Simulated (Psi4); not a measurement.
# HF/cc-pVTZ-DK (sfX2C, density fitting) run of SiH2Cl2 (SMILES Cl[SiH2]Cl)

Aim: the electrostatic solvation energy at fixed shape (C-PCM, carbon tetrachloride) of SiH2Cl2 at HF/cc-pVTZ-DK (sfX2C, density fitting), from 2 runs. 

The calculation is run with Psi4 1.11.

**Experimental background.**

From NIST CCCBDB, for the gas: dipole moment 1.13 D.

The runs below are set against these values where they give the same quantity.

**1. The molecule**

SiH2Cl2 has 5 atoms, charge 0, and is taken as a singlet. SMILES: `Cl[SiH2]Cl`. The coordinates come from a PBE0-D4/def2-TZVP relaxation.

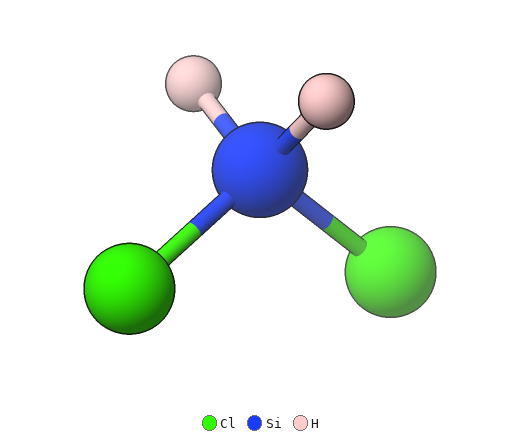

The structure, seen from a chosen angle (chlorine green, silicon blue, hydrogen pink).

**2. A single-point energy at HF/cc-pVTZ-DK (sfX2C, density fitting)**

job.in

```
memory 1600 MB

molecule geom {
  0 1
  Cl
  Si 1 R2
  Cl 2 R3 1 A3
  H 2 R4 3 A4 1 D4
  H 2 R5 4 A5 3 D5

  R2 = 2.040315
  R3 = 2.040214
  A3 = 110.1195
  R4 = 1.475546
  A4 = 108.49111
  D4 = 118.60252
  R5 = 1.475545
  A5 = 112.73729
  D5 = -120.18519
  symmetry c1
}

set {
  basis cc-pVTZ-DK
  scf_type df
  relativistic x2c
}

energy("hf")
```

Launch:

```bash
$ psi4 -n 1 job.in job.out
```

job.out:

```text
[...]
  Running in c1 symmetry.
[...]
  Nuclear repulsion =  191.963401925842277
[...]
  Multiplicity = 1
[...]
  Nalpha       = 25
  Nbeta        = 25
[...]
    Number of basis functions: 130
[...]
    WARNING: The X2C and Dirac Hamiltonians have substatially different eigenvalues!
             This is probably caused by the recontraction of the basis set.
[...]
   @DF-RHF iter   1: -1212.64412913270939   -2.72989e-01   1.75821e-03 DIIS/ADIIS
[...]
   @DF-RHF iter   7: -1212.67460928221067   -1.70502e-07   7.10717e-07 DIIS
[...]
    Orbital Energies [Eh]
    ---------------------
    Doubly Occupied:
       1A   -105.216254     2A   -105.216249     3A    -69.031302
       4A    -10.635436     5A    -10.635427     6A     -8.036680
       7A     -8.036672     8A     -8.035467     9A     -8.035459
      10A     -8.035423    11A     -8.035416    12A     -6.234285
      13A     -4.313890    14A     -4.313150    15A     -4.312351
      16A     -1.132628    17A     -1.105070    18A     -0.731389
      19A     -0.562696    20A     -0.557724    21A     -0.556332
      22A     -0.482894    23A     -0.482410    24A     -0.466868
      25A     -0.454421
[...]
  @DF-RHF Final Energy: -1212.67460928221067
   => Energetics <=
    Nuclear Repulsion Energy =            191.9634019258422768
    One-Electron Energy =               -2059.9639192985009686
    Two-Electron Energy =                 655.3259080904480243
    Total Energy =                      -1212.6746092822104401
[...]
 Multipole Moments:
 ------------------------------------------------------------------------------------
     Multipole            Electronic (a.u.)      Nuclear  (a.u.)        Total (a.u.)
 ------------------------------------------------------------------------------------
 L = 1.  Multiply by 2.5417464519 to convert [e a0] to [Debye]
 Dipole X            :          0.0000696           -0.0000478            0.0000218
 Dipole Y            :         -2.6091742            3.0529969            0.4438227
 Dipole Z            :         -1.8229360            2.1331773            0.3102413
 Magnitude           :                                                    0.5415056
[...]
```

Wall time 3.6 s (1 thread of Intel Xeon Platinum 8488C (Sapphire Rapids), shared host); peak memory 0.33 GiB.

**3. The energy at HF/cc-pVTZ-DK (sfX2C, density fitting, C-PCM carbon tetrachloride)**

job.py

```python
import psi4

psi4.set_memory(1600000000)
psi4.set_num_threads(1)
psi4.set_output_file('psi4.out', False)

m = psi4.geometry("""
0 1
Cl    -1.036100    -0.393400     1.609300
Si     0.136800    -0.071700    -0.028900
Cl    -0.799200     1.196800    -1.324000
H      0.352000    -1.362200    -0.711200
H      1.396500     0.556600     0.413400
symmetry c1
""")

options = {'basis': 'cc-pVTZ-DK', 'scf_type': 'df', 'relativistic': 'x2c', 'pcm': True}
psi4.set_options(options)
psi4.pcm_helper("""
  Units = Angstrom
  Medium {
    SolverType = CPCM
    Solvent = CCl4
  }
  Cavity {
    Type = GePol
    RadiiSet = UFF
    Scaling = False
    Area = 0.3
    Mode = Implicit
  }
""")

E, wfn = psi4.energy("scf", return_wfn=True)
print(f'total energy {E:.8f} hartree = {E * 27.211386:.5f} eV')
```

Launch:

```bash
$ python job.py
```

psi4.out:

```text
[...]
  Running in c1 symmetry.
[...]
  Nuclear repulsion =  191.963420987880852
[...]
  Multiplicity = 1
[...]
  Nalpha       = 25
  Nbeta        = 25
[...]
    Number of basis functions: 130
[...]
    WARNING: The X2C and Dirac Hamiltonians have substatially different eigenvalues!
             This is probably caused by the recontraction of the basis set.
[...]
   @DF-RHF iter   1: -1212.64609919721170   -2.74046e-01   1.75746e-03 ADIIS/DIIS
[...]
   @DF-RHF iter   7: -1212.67684990697398   -1.13582e-07   6.32538e-07 DIIS
[...]
    Orbital Energies [Eh]
    ---------------------
    Doubly Occupied:
       1A   -105.213003     2A   -105.212999     3A    -69.025151
       4A    -10.632346     5A    -10.632338     6A     -8.033602
       7A     -8.033596     8A     -8.032407     9A     -8.032401
      10A     -8.032362    11A     -8.032356    12A     -6.228075
      13A     -4.307704    14A     -4.306908    15A     -4.306045
      16A     -1.129617    17A     -1.102383    18A     -0.725004
      19A     -0.556133    20A     -0.553416    21A     -0.552933
      22A     -0.480119    23A     -0.479678    24A     -0.464771
      25A     -0.449678
[...]
  @DF-RHF Final Energy: -1212.67684990697398
   => Energetics <=
    Nuclear Repulsion Energy =            191.9634209878808520
    One-Electron Energy =               -2059.9319766282069395
    Two-Electron Energy =                 655.2941295503486572
    PCM Polarization Energy =              -0.0024238169966332
    Total Energy =                      -1212.6768499069739846
[...]
 Multipole Moments:
 ------------------------------------------------------------------------------------
     Multipole            Electronic (a.u.)      Nuclear  (a.u.)        Total (a.u.)
 ------------------------------------------------------------------------------------
 L = 1.  Multiply by 2.5417464519 to convert [e a0] to [Debye]
 Dipole X            :         -2.7818720            3.3608640            0.5789920
 Dipole Y            :          1.2490599           -1.5089095           -0.2598496
 Dipole Z            :          0.4525315           -0.5468273           -0.0942958
 Magnitude           :                                                    0.6415959
[...]
```

On the terminal:

```text
total energy -1212.67684991 hartree = -32998.61786 eV
```

It took 12 s on 1 thread of Intel Xeon Platinum 8488C (Sapphire Rapids), shared host; peak memory 0.34 GiB.

**4. What came out**

Level: HF/cc-pVTZ-DK (sfX2C, density fitting).

```
                                               quantity           value
                                gas phase: total energy  -1212.67461 Eh
                               gas phase: dipole moment          1.38 D
                                 gas phase: HOMO energy       -12.37 eV
                                 gas phase: LUMO energy         3.44 eV
                               gas phase: HOMO–LUMO gap        15.81 eV
              C-PCM, carbon tetrachloride: total energy  -1212.67685 Eh
             C-PCM, carbon tetrachloride: dipole moment          1.63 D
               C-PCM, carbon tetrachloride: HOMO energy       -12.24 eV
               C-PCM, carbon tetrachloride: LUMO energy         3.66 eV
             C-PCM, carbon tetrachloride: HOMO–LUMO gap        15.90 eV
C-PCM, carbon tetrachloride: solvent term in the energy     -6.4 kJ/mol
       energy change from gas to solvent at fixed shape       -0.061 eV
```

In words: The solvent model (C-PCM, carbon tetrachloride) lowers the energy by 0.06 eV (−1.4 kcal/mol) at the same shape. It holds the electrostatic part alone, without cavity or dispersion terms. At HF/cc-pVTZ-DK: The measured dipole moment is 1.13 D (NIST CCCBDB); the computed value is 0.25 D (22 %) too high.
